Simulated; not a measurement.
# TaO3: biaxial against axial strain

The task, for TaO3: map the energy over biaxial and axial strain.

Program: an electronic-structure code. Level of theory: DFT PBEsol, scalar-relativistic, plane waves, PAW. These are calculated values, not measurements.

4 further runs of the same task are left out: 2 that didn't finish, 2 set aside as unsound or not needed. Runs told in other sessions of the task aren't counted.

## (1) The starting structure

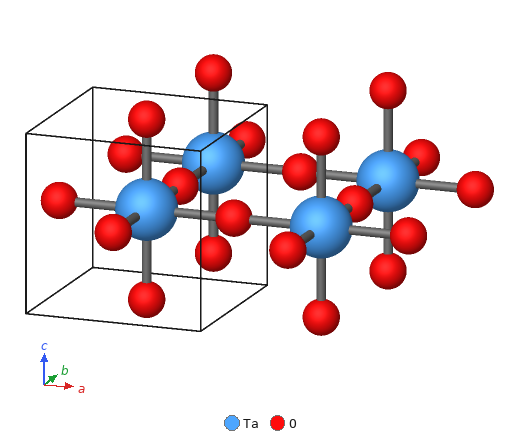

The starting structure, seen slightly off an axis (tantalum blue, oxygen red). 2×2×1 cells are drawn. Atoms on the faces are drawn again on the opposite ones.

As a file:

```
Ta O
1.0
     3.92325    0.00000    0.00000
     0.00000    3.92325    0.00000
     0.00000    0.00000    3.92325
Ta O
1 3
Direct
  0.50000 0.50000 0.50000
  0.00000 0.50000 0.50000
  0.50000 0.50000 0.00000
  0.50000 0.00000 0.50000
```

It goes back to an entry of the Materials Project, which need not be the stable form.

It is the result of an earlier relaxation at this level (volume 15.10 Å³/atom; gap on the mesh: none (metal), site moments up to 0.2 μB).

## (2) The reference cell

Reference values: F = -11490.4023 eV; pressure 0.34 GPa; largest force 0.000 eV/Å; gap on the mesh none (metal). It was computed beforehand with the settings of the runs below.

## (3) Next: biaxial against axial strain

The cell is strained by p along both x and y and by q along z, with fractional coordinates fixed.

## (4) At p = -0.080, q = -0.080

input.yaml

```yaml
crystal:
  lattice:
    - [3.609387135, 0.0, 0.0]
    - [0.0, 3.609387135, 0.0]
    - [0.0, 0.0, 3.609387135]
  atoms:
    - { symbol: Ta, position: [0.5, 0.5, 0.5] }
    - { symbol: O, position: [0.0, 0.5, 0.5], spin: 0.2 }
    - { symbol: O, position: [0.5, 0.5, 0.0], spin: 0.2 }
    - { symbol: O, position: [0.5, 0.0, 0.5], spin: 0.2 }
basis:
  ecutwfc: 420
kpoints:
  mp_grid: { grid: [12, 12, 12] }
hamiltonian:
  xc: pbesol
scf:
  occupations: { method: gaussian, width: 0.15 }
output:
  forces: true
  stress: true
  eigenvalues: true
  populations: true
magnetization:
  spin_polarized: true
```

Started as:

```
dft run input.yaml --threads 2 --pin off --max-ram 5120MiB --backend cpu --events-out ev --progress --plain --runs-dir out
```

Standard output (excerpt; [...] marks lines left out):

```text
Warning: RAYON_NUM_THREADS=2 ignored (pool sized by the plan → 2); use --threads N
[...]
Pseudopotentials: kind: paw
Pseudopotential: Ta, paw, valence charge 13, recommended cutoff 420 eV (normal), Ta.paw
Pseudopotential: O, paw, valence charge 6, recommended cutoff 420 eV (normal), O.paw
Functional definition: PBEsol
[...]
Crystal: 4 atoms, lattice volume = 47.022 Å³
Basis set: ecut = 420 eV, 925 PW (Γ), exchange–correlation on 50×50×50 points (8 copies of the dense FFT grid, shifted against one another)
Bands: 20, of which v1, the nominal top of the filled ones, is band 16 counted from 1 (15 counted from 0)
Symmetry: 48 space group operations
Space group: Pm-3m (ITA 221), of the structure as read, at distance tolerance 3.6e-5 Å
Magnetic group: BNS 221.92 (UNI 1594), of the structure as read, at distance tolerance 3.6e-5 Å
k-points: 84 of 1728
[...]
WARN: the starting moments were not kept: the SCF closed with an absolute magnetisation of 1.2e-5 μB, where they sum to 0.6 μB in size (3 sites). That is at most 0.1 of that sum. Measured as dr2_m measures the in/out step, that magnetisation stands 6.6e-11 eV from none, at or under the [...]
  atom   1  Ta     0.00000000    -0.00000000     0.00000000
  atom   2  O      0.00000000     0.00000000     0.00000000
  atom   3  O      0.00000000     0.00000000     0.00000000
  atom   4  O      0.00000000    -0.00000000    -0.00000000
[...]
--- Stress (GPa, compression-positive) ---
       82.924871       0.000000       0.000000
        0.000000      82.924871       0.000000
        0.000000       0.000000      82.924871
  P = ⅓ Tr σ = 82.9249 GPa (829.249 kbar)
--- Band table (eV; the first three rows and the last of 168) ---
  k-point 0 ↑: bands = ["-57.9864", "-25.1654", "-25.1654", "-25.1654", "-10.9939", "-10.2886", "-10.2886", "5.1285", "5.1285", "5.1285", "6.3066", "6.3066", "6.3066", "7.3864", "7.3864", "7.3864", "10.9813", "10.9813", "10.9813", "14.7102"]
[...]
--- Löwdin populations: 4 sites ---
  site symbol       q [e]    m [muB]
     0     Ta     11.3846    -0.0000
     1      O      6.4960     0.0000
     2      O      6.4960     0.0000
     3      O      6.4960     0.0000
  spilling = 0.004113 (of n_electrons = 31.000000)
```

Run time: 6.5 s. Hardware: 2 threads of Arm Neoverse V2, shared host; peak memory 0.44 GiB.

Site by site:

```tsv
atom	Löwdin electrons
Ta1	11.38
O2	6.50
O3	6.50
O4	6.50
```

## (5) Variant: mixing.algorithm broyden, mixing.beta 0.7, mixing.ndim 4

Changes to input.yaml since step 4:

```diff
@@ -18,7 +18,7 @@
   occupations: { method: gaussian, width: 0.15 }
+  mixing: { algorithm: broyden, beta: 0.7, ndim: 4 }
 output:
   forces: true
+  eigenvalues: true
   stress: true
-  eigenvalues: true
-  populations: true
 magnetization:
```

Started as:

```
dft run input.yaml --threads 2 --pin off --max-ram 5120MiB --backend cpu --events-out ev --progress --plain --runs-dir out
```

Standard output (excerpt; [...] marks lines left out):

```text
Warning: RAYON_NUM_THREADS=2 ignored (pool sized by the plan → 2); use --threads N
[...]
[... 4 set-up lines as earlier in the session ...]
[...]
Crystal: 4 atoms, lattice volume = 47.022 Å³
Basis set: ecut = 420 eV, 925 PW (Γ), exchange–correlation on 50×50×50 points (8 copies of the dense FFT grid, shifted against one another)
[...]
WARN: the starting moments were not kept: the SCF closed with an absolute magnetisation of 2.6e-5 μB, where they sum to 0.6 μB in size (3 sites). That is at most 0.1 of that sum. Measured as dr2_m measures the in/out step, that magnetisation stands 2.9e-10 eV from none, at or under the [...]
  atom   2  O      0.00000000     0.00000000    -0.00000000
  atom   3  O      0.00000000     0.00000000    -0.00000000
  atom   4  O      0.00000000    -0.00000000     0.00000000
[...]
--- Stress (GPa, compression-positive) ---
       82.924895       0.000000       0.000000
       -0.000000      82.924895       0.000000
        0.000000       0.000000      82.924895
  P = ⅓ Tr σ = 82.9249 GPa (829.249 kbar)
--- Band table (eV; the first three rows and the last of 168) ---
  k-point 0 ↑: bands = ["-57.9864", "-25.1654", "-25.1654", "-25.1654", "-10.9939", "-10.2886", "-10.2886", "5.1285", "5.1285", "5.1285", "6.3065", "6.3065", "6.3065", "7.3864", "7.3864", "7.3864", "10.9813", "10.9813", "10.9813", "14.7101"]
[...]
```

Run time: 6.6 s. Hardware: 2 threads of Arm Neoverse V2, shared host; peak memory 0.44 GiB.

```tsv
run	ending	energy change	pressure (GPa)	gap (eV)	force (eV/Å)	cycles	time
step 4	converged	0	82.9	0.00	0.00	13	6.5 s
variant	converged	0.0 meV/atom	82.9	0.00	0.00	16	6.6 s
```

Same state: the changed mixing leaves the energy within 0.5 meV/atom. Cost: 16 SCF cycles against 13.

## (6) At p = -0.080, q = 0.000

Changes to input.yaml since step 4:

```diff
@@ -4,3 +4,3 @@
     - [0.0, 3.609387135, 0.0]
-    - [0.0, 0.0, 3.609387135]
+    - [0.0, 0.0, 3.9232468859]
   atoms:
@@ -23,2 +23,6 @@
   populations: true
+  write_density: true
+  write_potential: true
+  elf: true
+  volumetric_format: npy
 magnetization:
```

Started as:

```
dft run input.yaml --threads 2 --pin off --max-ram 5120MiB --backend cpu --events-out ev --progress --plain --runs-dir out
```

Standard output (excerpt; [...] marks lines left out):

```text
[...]
at 1 of the mixer's solves, the last at iteration 7, it left a direction of its history that read negative out of its fit and stepped the other way along it
the search or the solves at the SCF's close seem to have found levels that the self-consistency loop had missed (the run counts 1). By its estimate they hold under 1e-12 electrons; where the run keeps them, the occupations were computed again with them
[...]
  k-point 0 ↑: bands = ["-59.5663", "-26.6638", "-26.6638", "-26.3072", "-12.1446", "-11.6012", "-10.7991", "3.4039", "4.0641", "4.0641", "4.8678", "5.1886", "5.1886", "5.6237", "6.0583", "6.0583", "9.6869", "9.6869", "9.6959", "13.1576"]
[...]
--- Löwdin populations: 4 sites ---
  site symbol       q [e]    m [muB]
     0     Ta     11.3423    -0.0763
     1      O      6.5011     0.1990
     2      O      6.5268     0.4426
     3      O      6.5011     0.1990
  spilling = 0.004151 (of n_electrons = 31.000000)
```

Wall time 23 s (2 threads of Arm Neoverse V2, shared host); peak memory 0.59 GiB.

By site:

```tsv
atom	moment in the atom's sphere (μB)	Löwdin electrons
Ta1	-0.02	11.34
O2	0.17	6.50
O3	0.37	6.53
O4	0.17	6.50
```

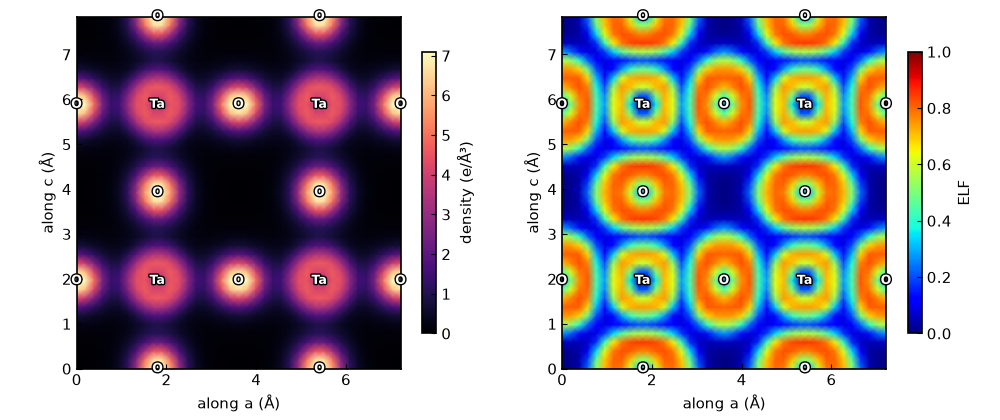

Density (left) and ELF (right) in a lattice plane of the grid's cell (edges 3.61 and 3.92 Å, at 0.500 of the third edge), which holds Ta and O. Only atoms in the plane are labelled. Both are smooth fields of the valence electrons: close to the nuclei they are not physical.

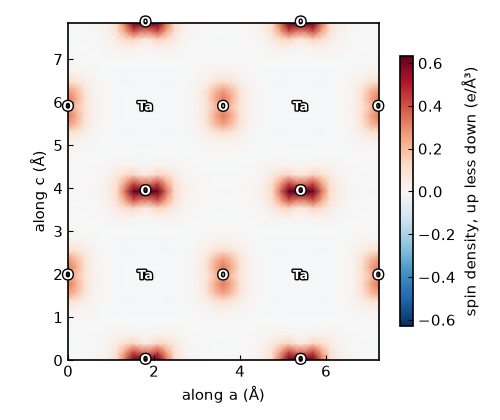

Spin density in a lattice plane of the grid's cell (edges 3.61 and 3.92 Å, at 0.500 of the third edge), which holds Ta and O.

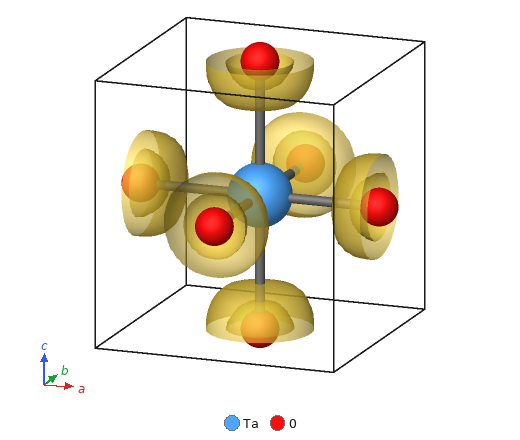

Surface of ELF = 0.77, drawn in one cell.

Maxima of ELF outside the ion cores: 0.85 in the shell around O, 0.6 Å from O; 0.83 beside O, off the lines to its neighbours, 0.6 Å from O.

## (7) At p = -0.080, q = 0.080

Changes to input.yaml since step 6:

```diff
@@ -4,3 +4,3 @@
     - [0.0, 3.609387135, 0.0]
-    - [0.0, 0.0, 3.9232468859]
+    - [0.0, 0.0, 4.2371066368]
   atoms:
```

Started as:

```
dft run input.yaml --threads 2 --pin off --max-ram 5120MiB --backend cpu --events-out ev --progress --plain --runs-dir out
```

Standard output:

```text
Warning: RAYON_NUM_THREADS=2 ignored (pool sized by the plan → 2); use --threads N
Engine: dft, aarch64-unknown-linux-gnu
[... 4 set-up lines as earlier in the session ...]
  exchange = pbesol_x
  correlation = pbesol_c
Crystal: 4 atoms, lattice volume = 55.200 Å³
Basis set: ecut = 420 eV, 1063 PW (Γ), exchange–correlation on 50×50×60 points (8 copies of the dense FFT grid, shifted against one another)
Bands: 20, of which v1, the nominal top of the filled ones, is band 16 counted from 1 (15 counted from 0)
Symmetry: 16 space group operations
Space group: P4/mmm (ITA 123), of the structure as read, at distance tolerance 3.8e-5 Å
Magnetic group: BNS 123.339 (UNI 999), of the structure as read, at distance tolerance 3.8e-5 Å
k-points: 196 of 1728
Non-local potential: Ta, projectors of the file, l = 0: 3, l = 1: 2, l = 2: 2, l = 3: 1
Non-local potential: O, projectors of the file, l = 0: 2, l = 1: 2, l = 2: 1
PAW form: soft (Blöchl's): semilocal exchange-correlation on the pseudo side does not see the compensation charge
PAW frozen core: Ta, regenerated for the run's functional, and the local potential with it (the file was generated under x = pbe(κ = 0.804, μ = 0.2195149727645171), c = pbe(β = 0.06672455060314922))
PAW frozen core: O, regenerated for the run's functional, and the local potential with it (the file was generated under x = pbe(κ = 0.804, μ = 0.2195149727645171), c = pbe(β = 0.06672455060314922))
PAW one-centre angular grid: Ta, 590 points (default); XC on 64 Gauss nodes
PAW one-centre angular grid: O, 110 points (default); XC on 64 Gauss nodes
Initial density: superposition of atomic densities (chi_scale 0.1, normalization cell, long waves kept (reshape's long-wave potential 0.01 eV rms))
Starting moments: Σ|m| = 0.6 μB on 3 of 4 sites
Initial wavefunctions: pseudopotential atomic-orbital guess
Functional: x = pbesol(κ = 0.804, μ = 0.12345679012345678), c = pbesol(β = 0.046)
SCF iter   1: F=—  HF=-11482.478590 eV  |F-HF|=—  |Δ(HF+E_count)|=         —  Δρ=5.52e-2 (↑3.59e-2 ↓5.52e-2)  dr2=4.22e0  dr2_m=2.02e-1  M=0.779 μB ∫|m|=0.900 μB  β_m=0.30  ethr=3.10e-3  ⟨swp⟩=5.2  Hψ=37470  notcnv=0
Mixer restart at iter 1: flushing history
preconditioner: auto → Kerker (q_TF=auto, 2.478 Å⁻¹)  [metal: Δε(μ)=0.004 eV  Ē_g=11.583 eV  σ=0.150 eV  W_gap=0.01  n_scr=18 (ndim 8)  ℏωp=24.0 eV  f_vac=0.104  D(μ)=2.78/eV (n_scr^D=28)]
spin=Collinear: Kerker preconditioning applied to the charge; magnetization (m = ρ↑ − ρ↓) channel mixes plain (no charge-response kernel on spin).
SCF iter   2: F=—  HF=-11484.193944 eV  |F-HF|=—  |Δ(HF+E_count)|=    1.72e0  Δρ=3.84e-2 (↑2.75e-2 ↓3.84e-2)  dr2=1.94e0  dr2_m=1.66e-1  M=0.874 μB ∫|m|=1.003 μB  β_m=0.58  ethr=3.10e-3  ⟨swp⟩=2.0  Hψ=12598  notcnv=0
SCF iter   3: F=—  HF=-11488.288885 eV  |F-HF|=—  |Δ(HF+E_count)|=    4.09e0  Δρ=1.23e-2 (↑1.17e-2 ↓1.23e-2)  dr2=3.53e-1  dr2_m=1.46e-2  M=0.938 μB ∫|m|=1.066 μB  β_m=0.71  ethr=3.10e-3  ⟨swp⟩=2.3  Hψ=14907  notcnv=0
SCF iter   4: F=—  HF=-11488.451217 eV  |F-HF|=—  |Δ(HF+E_count)|=   1.62e-1  Δρ=4.85e-3 (↑4.79e-3 ↓4.85e-3)  dr2=6.83e-2  dr2_m=1.10e-4  M=0.930 μB ∫|m|=1.060 μB  β_m=0.86  ethr=1.14e-3  ⟨swp⟩=2.8  Hψ=16091  notcnv=0
SCF iter   5: F=—  HF=-11488.469432 eV  |F-HF|=—  |Δ(HF+E_count)|=   1.82e-2  Δρ=3.45e-3 (↑2.25e-3 ↓3.45e-3)  dr2=1.24e-2  dr2_m=2.20e-3  M=0.894 μB ∫|m|=1.024 μB  β_m=0.93  ethr=2.20e-4  ⟨swp⟩=2.3  Hψ=11671  notcnv=0
SCF iter   6: F=—  HF=-11488.479008 eV  |F-HF|=—  |Δ(HF+E_count)|=   9.58e-3  Δρ=8.42e-4 (↑8.42e-4 ↓7.83e-4)  dr2=2.19e-3  dr2_m=3.02e-5  M=0.889 μB ∫|m|=1.016 μB  β_m=0.96  ethr=3.98e-5  ⟨swp⟩=2.0  Hψ=12718  notcnv=0
SCF iter   7: F=—  HF=-11488.482629 eV  |F-HF|=—  |Δ(HF+E_count)|=   3.62e-3  Δρ=6.73e-4 (↑3.30e-4 ↓6.73e-4)  dr2=7.41e-4  dr2_m=3.86e-5  M=0.894 μB ∫|m|=1.020 μB  β_m=0.98  ethr=7.06e-6  ⟨swp⟩=2.0  Hψ=12486  notcnv=0
SCF iter   8: F=—  HF=-11488.483897 eV  |F-HF|=—  |Δ(HF+E_count)|=   1.27e-3  Δρ=3.26e-4 (↑3.26e-4 ↓2.69e-4)  dr2=1.82e-4  dr2_m=1.08e-6  M=0.894 μB ∫|m|=1.020 μB  β_m=0.96  ethr=2.39e-6  ⟨swp⟩=2.0  Hψ=12972  notcnv=0
SCF iter   9: F=—  HF=-11488.484120 eV  |F-HF|=—  |Δ(HF+E_count)|=   2.23e-4  Δρ=8.31e-5 (↑5.20e-5 ↓8.31e-5)  dr2=8.74e-6  dr2_m=3.97e-7  M=0.893 μB ∫|m|=1.019 μB  β_m=0.98  ethr=5.87e-7  ⟨swp⟩=2.0  Hψ=12582  notcnv=0
SCF iter  10: F=—  HF=-11488.484692 eV  |F-HF|=—  |Δ(HF+E_count)|=   5.72e-4  Δρ=3.07e-5 (↑2.18e-5 ↓3.07e-5)  dr2=1.09e-6  dr2_m=3.83e-8  M=0.893 μB ∫|m|=1.019 μB  β_m=0.97  ethr=2.82e-8  ⟨swp⟩=2.3  Hψ=13925  notcnv=0
SCF iter  11: F=—  HF=-11488.484693 eV  |F-HF|=—  |Δ(HF+E_count)|=   8.64e-7  Δρ=1.29e-5 (↑1.29e-5 ↓6.30e-6)  dr2=1.41e-7  dr2_m=1.45e-8  M=0.893 μB ∫|m|=1.019 μB  β_m=0.98  ethr=3.51e-9  ⟨swp⟩=2.0  Hψ=12393  notcnv=0
iter 12 met the thresholds in force, and the SCF goes on: an eigenvalue changes by 0.71 meV, over its tolerance of 0.50 meV (output.eigenvalues, Limitations)
SCF iter  12: F=-11488.484693 eV  HF=-11488.484693 eV  |F-HF|=3.49e-8  |Δ(HF+E_count)|=   5.19e-7  Δρ=3.21e-6 (↑2.49e-6 ↓3.21e-6)  dr2=2.26e-8  dr2_m=6.19e-10  M=0.893 μB ∫|m|=1.019 μB  β_m=0.99  ethr=3.23e-10  ⟨swp⟩=7.2  Hψ=52542  notcnv=0
SCF iter  13: F=-11488.484693 eV  HF=-11488.484693 eV  |F-HF|=3.53e-9  |Δ(HF+E_count)|=   5.07e-8  Δρ=1.09e-6 (↑7.49e-7 ↓1.09e-6)  dr2=1.74e-9  dr2_m=3.85e-11  M=0.893 μB ∫|m|=1.019 μB  ethr=7.28e-11  ⟨swp⟩=5.8  Hψ=44356  notcnv=0
SCF 1 converged in 13 iterations: F = -11488.484693 eV  dr2 = 1.74e-9
SCF converged after 13 iterations
an eigenvalue changed by more than its tolerance at an iteration that met the thresholds in force, so the SCF went on 1 time: the last check found none over its tolerance
Magnetization: 0.8930 μB (15.9465 up, 15.0535 down)
Absolute magnetization: 1.0186 μB (∫|ρ↑−ρ↓|, with the PAW one-centre terms)
Spin contamination: 0.0077 ħ² per cell (⟨S²⟩ above its minimum at these occupations)
Per-site moments (μB) at R_I (Å): [(-0.02005001561315601, 0.7444360965937501), (0.13208771598233823, 0.7444360965937501), (0.5822702483796124, 0.8739032438400001), (0.13208771598233834, 0.7444360965937501)]
Free energy (F): -11488.484693 eV
Harris-Foulkes:  -11488.484693 eV  (|F-HF|=3.53e-9)
Internal energy: -11488.449564 eV  (E = F + TS)
E sigma→0 (E₀):  -11488.467129 eV
Entropy (-TS):   -0.035129 eV (-8.782 meV/atom)
Fermi energy:    5.407562 eV
--- Per-component energies (eV) ---
  E_band       = -309.462687
  E_kinetic    = 896.488094
  E_local      = -2549.794416  (includes V_loc(G=0)·N_el)
  E_nonlocal   = 166.562115
  E_hartree    = 942.706162
  E_xc         = -434.394238
  E_vxc        = -482.428294  (∫ρ·V_xc dr)
  E_paw        = -8732.628758  (= ΣΔE_a)
  E_vpaw       = -225.710819  (= ΣTr[D̂ρ^β])
  E_aug_tail   = 0.007667  (compensation charges beyond the density's cutoff)
  E_ewald      = -1777.715700
  E_core_change = 0.319510  (= ΣΔE_core)
  E_smearing   = -0.035129  (= −TS)
  E_closure    = 0.000000  (closes the sum)
  Σ components = -11488.484693   (vs F -11488.484693, Δ=0.00e0)
--- Forces (eV/Å), atoms counted from 1 ---
  atom   1  Ta     0.00000000    -0.00000000    -0.00000000
  atom   2  O      0.00000000     0.00000000     0.00000000
  atom   3  O     -0.00000000    -0.00000000    -0.00000000
  atom   4  O      0.00000000    -0.00000000    -0.00000000
  max |Σ_I F_I| component: 1.22e-28 eV/Å
--- Stress (GPa, compression-positive) ---
       62.637549       0.000000       0.000000
        0.000000      62.637549       0.000000
        0.000000       0.000000     -18.497996
  P = ⅓ Tr σ = 35.5924 GPa (355.924 kbar)
--- Band table (eV; the first three rows and the last of 392) ---
  k-point 0 ↑: bands = ["-60.8948", "-27.9001", "-27.9001", "-27.4987", "-12.9889", "-12.4765", "-11.3164", "2.2293", "3.2778", "3.2778", "3.9546", "4.3047", "4.3047", "4.4612", "5.1286", "5.1286", "8.5574", "8.5574", "8.6169", "10.9965"]
  k-point 1 ↑: bands = ["-60.8947", "-27.9000", "-27.9000", "-27.5019", "-12.9840", "-12.4761", "-11.2812", "2.1779", "3.2805", "3.2805", "3.9462", "4.2405", "4.2502", "4.2502", "5.1175", "5.1175", "8.6186", "8.6700", "8.6700", "11.2648"]
  k-point 2 ↑: bands = ["-60.8947", "-27.8998", "-27.8998", "-27.5109", "-12.9713", "-12.4751", "-11.1823", "2.0068", "3.2898", "3.2898", "3.7435", "3.9254", "4.1056", "4.1056", "5.0957", "5.0957", "8.6232", "8.9674", "8.9674", "11.9119"]
  k-point 195 ↓: bands = ["-60.9156", "-28.2102", "-28.2102", "-27.5542", "-9.7262", "-9.7262", "-9.6214", "-1.4427", "-0.6791", "-0.3574", "1.0782", "1.0782", "1.3092", "5.8492", "5.9133", "5.9133", "13.5340", "13.5340", "14.7256", "14.8870"]
--- Löwdin populations: 4 sites ---
  site symbol       q [e]    m [muB]
     0     Ta     11.3027    -0.0902
     1      O      6.5239     0.1544
     2      O      6.5176     0.6800
     3      O      6.5239     0.1544
  spilling = 0.004258 (of n_electrons = 31.000000)
```

It took 22 s on 2 threads of Arm Neoverse V2, shared host; peak memory 0.62 GiB.

Site by site:

```tsv
atom	moment in the atom's sphere (μB)	Löwdin electrons
Ta1	-0.02	11.30
O2	0.13	6.52
O3	0.58	6.52
O4	0.13	6.52
```

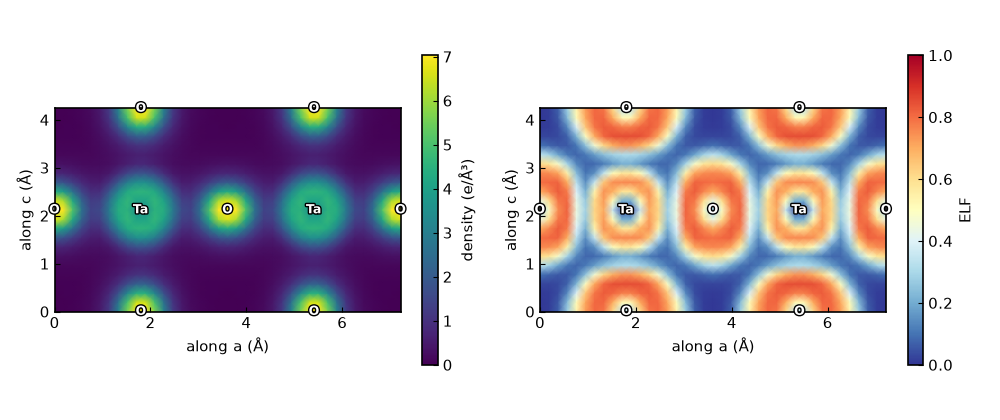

Density (left) and ELF (right) in a lattice plane of the grid's cell (edges 3.61 and 4.24 Å, at 0.500 of the third edge), which holds Ta and O. Only atoms in the plane are labelled. Both are smooth fields of the valence electrons: close to the nuclei they are not physical.

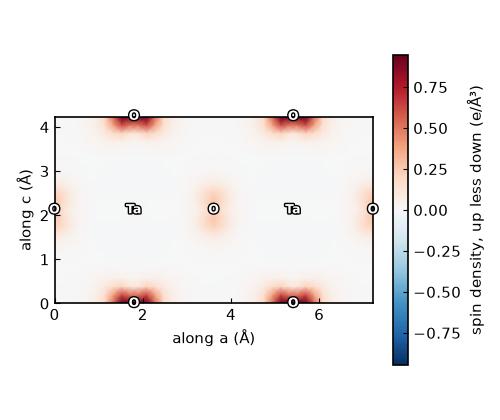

Spin density in a lattice plane of the grid's cell (edges 3.61 and 4.24 Å, at 0.500 of the third edge), which holds Ta and O.

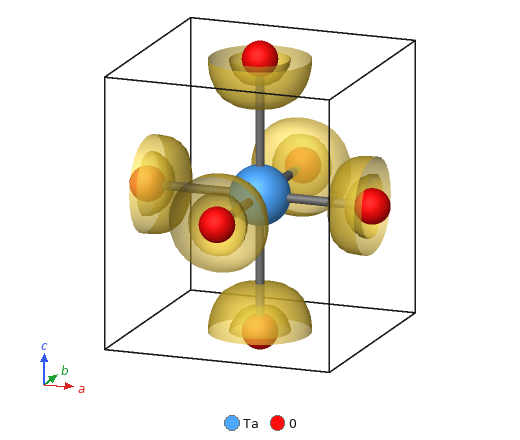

Surface of ELF = 0.77, drawn in one cell.

Outside the cores ELF peaks at 0.85 in the shell around O, 0.6 Å from O; 0.83 beside O, off the lines to its neighbours, 0.6 Å from O.

(Continued in part 2 of 3.)
